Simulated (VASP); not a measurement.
# Where the states of AlCo lie

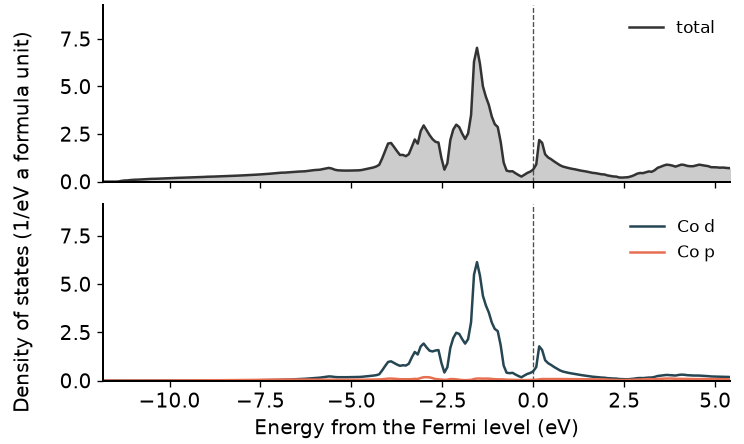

AlCo (space group Pm3̄m, No. 221), a = 2.794 Å. Computed with LDA in VASP (14 × 14 × 14 k-points). The cell was relaxed with LDA. Zero is the Fermi level.

At the Fermi level there are 0.64 states per eV and formula unit; within 0.3 eV of it the states are mostly Co d (about 80 %). That is little beside the 2.5 that the 2 eV below average. Free of electron–phonon enhancement, the electronic heat capacity that goes with it has γ = 1.5 mJ/(mol K²). From about −11.3 eV up to zero the filled states follow one another without a break and hold 12 electrons a formula unit; taken together they are mostly Co d (about 65 %). The run allowed for magnetic moments and ended with none. Shares are parts of the total, and like the curves by orbital they count only what lies inside spheres round the atoms.

Measured cost: 6.2 s on 4 MPI ranks of AMD EPYC 9R45 (Zen 5), shared host (VASP, SCF and DOS, LDA, spin-polarised, AlCo, 2 atoms, k-mesh 14×14×14, cutoff 400 eV).
